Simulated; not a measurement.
## Geometry relaxation, with input and output: Al₂H₄O₅ (part 1 of 2)

The run: geometry relaxation of Al₂H₄O₅. Method and program: RKS PBE0-D4/def2-TZVP.

Figures and captions count atoms from 1; the log counts them from 0 in places.

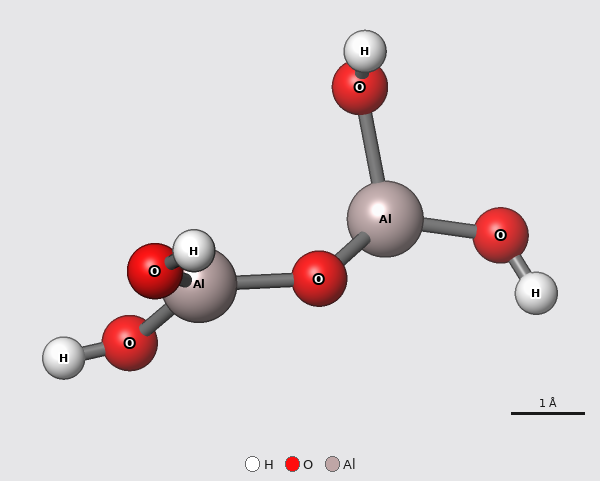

Figure 1. The starting structure (ball-and-stick view, seen at a tilt). Sticks mark near contacts.

### Key numbers

- outcome: converged
- total energy: −23491.9040 eV
- mean-field energy: −23491.7128 eV
- dispersion energy: −0.1912 eV
- SCF solution under orbital rotations: stable
- largest force (length of the vector) at the end: 0.003 eV/Å
- dipole moment: 2.65 D
- hardware: 4 CPU threads and a GPU, shared host
- wall time: 54 s (CPU time 63 s)
- peak memory: 1.1 GiB

### Input file
```yaml
crystal:
  periodic: [false, false, false]
  atoms:
    - {symbol: H, position_ang: [-0.059285, 1.574684, 1.855130]}
    - {symbol: O, position_ang: [-0.414125, 1.642908, 0.962443]}
    - {symbol: Al, position_ang: [0.549137, 1.358789, -0.622410]}
    - {symbol: O, position_ang: [1.164303, 2.816800, -1.187847]}
    - {symbol: O, position_ang: [1.267891, -0.142023, -0.513782]}
    - {symbol: Al, position_ang: [0.677707, -1.720769, -0.268261]}
    - {symbol: O, position_ang: [1.355648, -2.760367, 0.891125]}
    - {symbol: O, position_ang: [-0.193162, -2.405414, -1.554094]}
    - {symbol: H, position_ang: [1.930609, 2.892734, -1.752103]}
    - {symbol: H, position_ang: [1.996536, -2.472680, 1.537018]}
    - {symbol: H, position_ang: [-0.434914, -3.329557, -1.548588]}
basis:
  gaussian: {orbitals: def2-TZVP}
hamiltonian: {xc: pbe0, dispersion: d4}
relax: {f_tol: 0.005, max_steps: 200}
```

Run as:
```bash
dft run in.yaml --threads 4 --pin off --events-out ev --progress --plain --max-ram 66560MiB --backend cuda --devices 0, --max-vram 37GiB
```

### The program's output
```
Functional definition: PBE0
  name "PBE0"
  cite "Adamo & Barone, J. Chem. Phys. 110, 6158 (1999) doi:10.1063/1.478522"
  cite "Perdew, Burke & Ernzerhof, Phys. Rev. Lett. 77, 3865 (1996) doi:10.1103/PhysRevLett.77.3865"
  parent pbe
  parameter a = 0.25
  parameter kappa = 0.804
  parameter beta = 0.06672455060314922
  exchange = (1 - a)*pbe_x(kappa = kappa, mu = beta*pi^2/3) + a*exact_x
  correlation = pbe_c(beta = beta)
1489 factors; their error is unknown
mean field evaluation 1: about -23466.0833 eV, gradient 1.2e2 eV
mean field evaluation 2: about -23415.9255 eV, gradient 2.0e2 eV
mean field evaluation 4: about -23490.4963 eV, gradient 7.1e0 eV
mean field evaluation 8: about -23490.5741 eV, gradient 2.3e-1 eV
mean field evaluation 16: about -23490.6216 eV, gradient 2.5e-4 eV
mean field -23490.62163053 eV, -863.2644224069 hartree, gradient 6.4e-5 eV, S^2 0.000000; 0 other end points of the search recorded, 0 dependent functions left out
the calculation of the forces begins
reference -23490.62167120 eV, -863.2644239014 hartree; 35, 35 occupied and 218, 218 virtual orbitals, 1489 factors
relax step   1: F+E_penalty+E_count = -23490.81478637 eV  Δ(F+E_penalty+E_count) = +0.000e0 eV  max|allowed force component| = 4.477e0 eV/Å  Δτ_max = 0.0000 Å  (29 SCF iters, accepted)
these checks for a lower state are left out or cut short: starts, cluster_reference, orbital_swaps, neighbouring_geometries, increment
1489 factors; their error is unknown
mean field -23491.28816697 eV, -863.2889171691 hartree, gradient 1.7e-5 eV, S^2 0.000000; 0 other end points of the search recorded, 0 dependent functions left out
[... from here on the field's lines of each further geometry are left out, up to the last ...]
relax step   2: F+E_penalty+E_count = -23491.48039530 eV  Δ(F+E_penalty+E_count) = -6.656e-1 eV  max|allowed force component| = 2.331e0 eV/Å  Δτ_max = 0.1946 Å  (36 SCF iters, accepted)
relax step   3: F+E_penalty+E_count = -23491.75340922 eV  Δ(F+E_penalty+E_count) = -2.730e-1 eV  max|allowed force component| = 9.330e-1 eV/Å  Δτ_max = 0.2000 Å  (36 SCF iters, accepted)
relax step   4: F+E_penalty+E_count = -23491.81823282 eV  Δ(F+E_penalty+E_count) = -6.482e-2 eV  max|allowed force component| = 2.421e-1 eV/Å  Δτ_max = 0.2000 Å  (36 SCF iters, accepted)
relax step   5: F+E_penalty+E_count = -23491.86553397 eV  Δ(F+E_penalty+E_count) = -4.730e-2 eV  max|allowed force component| = 1.626e-1 eV/Å  Δτ_max = 0.2000 Å  (35 SCF iters, accepted)
relax step   6: F+E_penalty+E_count = -23491.88131747 eV  Δ(F+E_penalty+E_count) = -1.578e-2 eV  max|allowed force component| = 2.893e-1 eV/Å  Δτ_max = 0.2000 Å  (35 SCF iters, accepted)
relax step   7: F+E_penalty+E_count = -23491.89916087 eV  Δ(F+E_penalty+E_count) = -1.784e-2 eV  max|allowed force component| = 8.671e-2 eV/Å  Δτ_max = 0.2000 Å  (30 SCF iters, accepted)
relax step   8: F+E_penalty+E_count = -23491.87337428 eV  Δ(F+E_penalty+E_count) = +2.579e-2 eV  max|allowed force component| = 7.072e-1 eV/Å  Δτ_max = 0.1957 Å  (36 SCF iters, rejected (line search))
relax step   9: F+E_penalty+E_count = -23491.90246359 eV  Δ(F+E_penalty+E_count) = -3.303e-3 eV  max|allowed force component| = 9.494e-3 eV/Å  Δτ_max = 0.0727 Å  (29 SCF iters, accepted)
relax step  10: F+E_penalty+E_count = -23491.90256898 eV  Δ(F+E_penalty+E_count) = -1.054e-4 eV  max|allowed force component| = 1.600e-1 eV/Å  Δτ_max = 0.0980 Å  (30 SCF iters, accepted)
relax step  11: F+E_penalty+E_count = -23491.90338247 eV  Δ(F+E_penalty+E_count) = -8.135e-4 eV  max|allowed force component| = 3.663e-2 eV/Å  Δτ_max = 0.0381 Å  (31 SCF iters, accepted)
relax step  12: F+E_penalty+E_count = -23491.90362287 eV  Δ(F+E_penalty+E_count) = -2.404e-4 eV  max|allowed force component| = 1.173e-2 eV/Å  Δτ_max = 0.0101 Å  (31 SCF iters, accepted)
relax step  13: F+E_penalty+E_count = -23491.90383827 eV  Δ(F+E_penalty+E_count) = -2.154e-4 eV  max|allowed force component| = 3.353e-3 eV/Å  Δτ_max = 0.0181 Å  (31 SCF iters, accepted)
relax step  14: F+E_penalty+E_count = -23491.90391914 eV  Δ(F+E_penalty+E_count) = -8.086e-5 eV  max|allowed force component| = 1.302e-2 eV/Å  Δτ_max = 0.0318 Å  (31 SCF iters, accepted)
relax step  15: F+E_penalty+E_count = -23491.90395436 eV  Δ(F+E_penalty+E_count) = -3.522e-5 eV  max|allowed force component| = 7.835e-3 eV/Å  Δτ_max = 0.0091 Å  (31 SCF iters, accepted)
relax step  16: F+E_penalty+E_count = -23491.90397263 eV  Δ(F+E_penalty+E_count) = -1.827e-5 eV  max|allowed force component| = 4.121e-3 eV/Å  Δτ_max = 0.0047 Å  (31 SCF iters, accepted)
relax step  17: F+E_penalty+E_count = -23491.90398376 eV  Δ(F+E_penalty+E_count) = -1.112e-5 eV  max|allowed force component| = 4.735e-3 eV/Å  Δτ_max = 0.0089 Å  (31 SCF iters, accepted)
the calculation of the forces begins
reference -23491.71282433 eV, -863.3045230393 hartree; 35, 35 occupied and 218, 218 virtual orbitals, 1489 factors
relax step  18: F+E_penalty+E_count = -23491.90398834 eV  Δ(F+E_penalty+E_count) = -4.585e-6 eV  max|allowed force component| = 2.519e-3 eV/Å  Δτ_max = 0.0057 Å  (31 SCF iters, accepted)
1489 factors; their error is unknown
mean field evaluation 160: about -23491.7128 eV, gradient 2.6e-4 eV
```

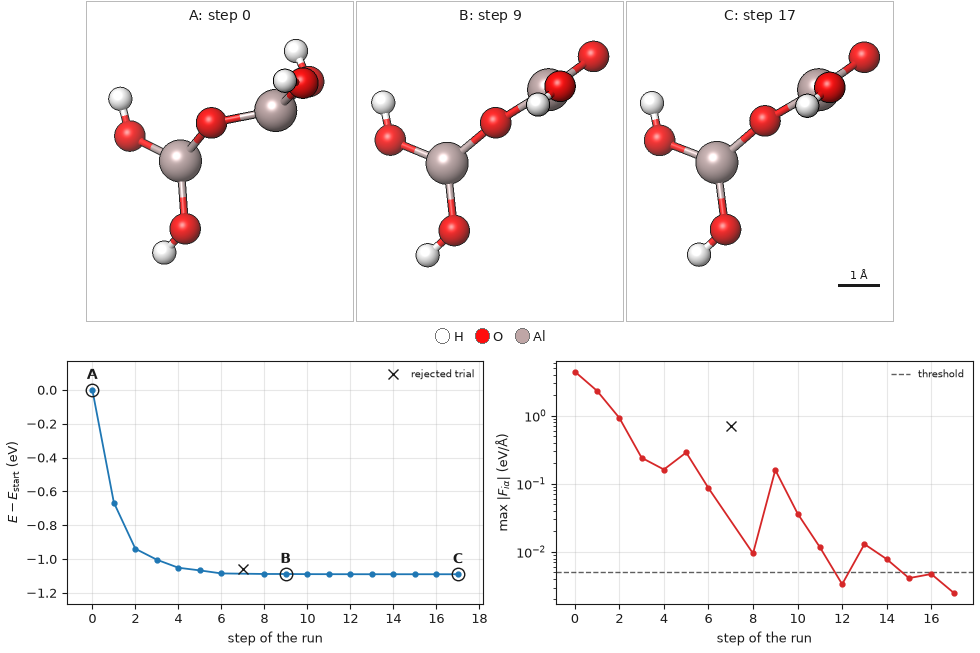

Figure 2. Frames of the relaxation (ball-and-stick view, seen at a tilt) above the curves, on which the letters mark them (the first geometry is step 0 here and step 1 in the log).

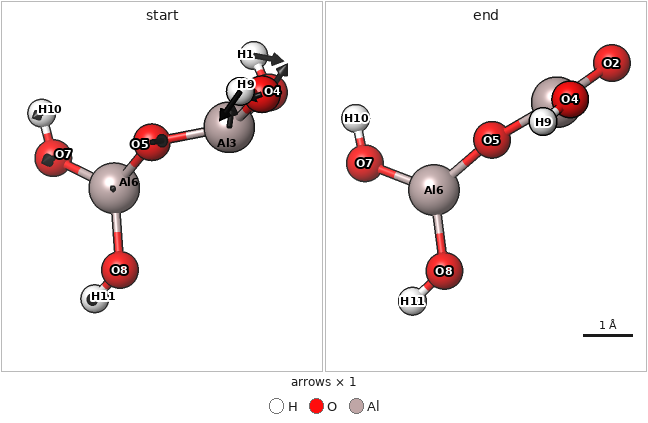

Figure 3. Before (left) and after (right) the relaxation, at one scale (ball-and-stick view, seen at a tilt). The black arrows give the displacements, at true length. The energy falls by 1.089 eV in 17 geometry steps. Largest force component: 4.5 eV/Å at the start, 0.0025 eV/Å at the end. The line search rejected the trial step at point 7 (counted from 0) and went back. The atom that moves furthest after the best rigid fit is H9 (0.79 Å). Largest moves by element: H 0.79 Å, O 0.78 Å, Al 0.59 Å. Among the contacts that change: O2–Al3 1.876 → 1.688 Å, O5–Al6 1.703 → 1.672 Å, Al3–O5 1.668 → 1.679 Å, H1–O2 0.963 → 0.955 Å. Among the angles that change: Al3–O5–Al6 134.0° → 169.2°, O2–Al3–O5 107.6° → 121.9°, O4–Al3–O5 130.2° → 122.5°. (Atoms are counted from 1 in the order of the input.)

```
mean field -23491.71278345 eV, -863.3045215371 hartree, gradient 8.3e-5 eV, S^2 0.000000; 1 other end points of the search recorded, 0 dependent functions left out
the calculation of the forces begins
reference -23491.71282433 eV, -863.3045230393 hartree; 35, 35 occupied and 218, 218 virtual orbitals, 1489 factors
Total energy: -23491.90402922 eV, -863.3115496893 hartree
Atom 0 at    -0.631979     1.907563     1.875629 Å, force     0.000726     0.000252    -0.001543 eV/Å
Atom 1 at    -0.207763     2.366657     1.153859 Å, force     0.000805    -0.001305     0.000810 eV/Å
Atom 2 at     0.624027     1.549155    -0.066861 Å, force    -0.001200     0.000673    -0.000609 eV/Å
Atom 3 at     1.321890     2.526565    -1.252770 Å, force    -0.000403     0.000305     0.000003 eV/Å
Atom 4 at     0.774732    -0.123169    -0.072625 Å, force    -0.000264    -0.000410     0.000774 eV/Å
Atom 5 at     0.756740    -1.773226    -0.345054 Å, force    -0.000026    -0.000536     0.002519 eV/Å
Atom 6 at     1.630834    -2.869426     0.601321 Å, force    -0.000315     0.000873    -0.001429 eV/Å
Atom 7 at    -0.173336    -2.377691    -1.618930 Å, force     0.000451     0.000790    -0.000748 eV/Å
Atom 8 at     1.780999     2.164047    -2.007407 Å, force     0.000452    -0.000075     0.000216 eV/Å
Atom 9 at     2.178203    -2.601077     1.336585 Å, force     0.000096     0.000263     0.000278 eV/Å
Atom 10 at    -0.214003    -3.314293    -1.805116 Å, force    -0.000320    -0.000829    -0.000271 eV/Å
Dipole moment:     0.179457    -0.491168     0.174790 e Å
```

### Trajectory as extended XYZ (Å, eV, eV/Å), 18 frames, from step=1 to step=18
```
11
Properties=species:S:1:pos:R:3:forces:R:3 step=1 energy=-23490.81479
H    -0.0593    1.5747    1.8551    0.1304  -0.0911  -0.6401
O    -0.4141    1.6429    0.9624    0.5858  -0.3047  -2.3290
Al    0.5491    1.3588   -0.6224   -0.5230   1.0829   4.4772
O     1.1643    2.8168   -1.1878   -0.1378  -0.1206  -0.5519
O     1.2679   -0.1420   -0.5138   -0.4965  -0.8112  -0.6191
Al    0.6777   -1.7208   -0.2683    1.0189  -0.1068  -0.4660
O     1.3556   -2.7604    0.8911   -0.3377   0.1607  -0.0677
O    -0.1932   -2.4054   -1.5541   -0.1642   0.1942   0.2936
H     1.9306    2.8927   -1.7521   -0.0331  -0.0081  -0.1587
H     1.9965   -2.4727    1.5370    0.0023   0.0469   0.0518
H    -0.4349   -3.3296   -1.5486   -0.0449  -0.0421   0.0099
11
Properties=species:S:1:pos:R:3:forces:R:3 step=2 energy=-23491.48039
H    -0.1035    1.5711    1.8397    0.0228  -0.0479  -0.0963
O    -0.4510    1.6420    0.9512    0.8836  -0.2071  -1.7077
Al    0.6403    1.3957   -0.4545   -0.5652   0.5335   2.3310
O     1.1615    2.8234   -1.2024   -0.0447  -0.3610  -0.1366
O     1.3006   -0.1532   -0.5525   -0.4492  -0.0617  -0.2106
Al    0.7529   -1.7425   -0.3271    0.4570  -0.0503  -0.3297
O     1.3449   -2.7587    0.8973   -0.1649   0.1423  -0.1092
O    -0.2263   -2.4022   -1.5475    0.0527   0.1219   0.2555
H     1.8976    2.8789   -1.8114   -0.1332  -0.0680  -0.0217
H     1.9821   -2.4700    1.5477   -0.0124   0.0147   0.0089
H    -0.4587   -3.3292   -1.5418   -0.0464  -0.0164   0.0164
11
Properties=species:S:1:pos:R:3:forces:R:3 step=3 energy=-23491.75341
H    -0.2668    1.5215    1.8762   -0.2694   0.1515  -0.9330
O    -0.4450    1.7185    0.9403    0.3197  -0.0347   0.8495
Al    0.6968    1.4584   -0.2879    0.0471  -0.0484   0.0752
O     1.2446    2.7886   -1.1782    0.1866  -0.1403  -0.2329
O     1.2445   -0.1151   -0.5445   -0.0959  -0.0021   0.0248
Al    0.8152   -1.7360   -0.3941    0.0694   0.0815  -0.1380
O     1.4110   -2.7410    0.8296    0.0879   0.0572   0.1508
O    -0.2325   -2.3952   -1.5471    0.0226  -0.0783   0.0646
H     1.8682    2.7057   -1.9071   -0.2835  -0.0090   0.2985
H     1.9928   -2.4331    1.5262   -0.0991  -0.0612  -0.1585
H    -0.4884   -3.3172   -1.5147    0.0147   0.0838  -0.0010
11
Properties=species:S:1:pos:R:3:forces:R:3 step=4 energy=-23491.81823
H    -0.3475    1.5085    1.8784   -0.1133   0.0228  -0.1877
O    -0.3715    1.8939    1.0022    0.1185  -0.0080   0.2421
Al    0.7085    1.4796   -0.2289    0.0335   0.1251  -0.1199
O     1.2448    2.7512   -1.2023   -0.0015  -0.0376   0.0142
O     1.2017   -0.1074   -0.4791   -0.0746  -0.0210   0.0812
Al    0.8233   -1.7394   -0.4036    0.0494  -0.0885  -0.0157
O     1.4147   -2.7616    0.8098   -0.0001   0.0205  -0.0043
O    -0.1942   -2.4019   -1.5780    0.0032   0.0222   0.0136
H     1.8178    2.6140   -1.9544   -0.0271  -0.0223   0.0027
H     1.9958   -2.4604    1.5057    0.0020  -0.0101  -0.0204
H    -0.4531   -3.3215   -1.5512    0.0102  -0.0032  -0.0060
```

Hardware: one NVIDIA H100 GPU, with 4 threads of AMD EPYC 7R13. The machine and GPU were shared with other jobs. The program was a development build.
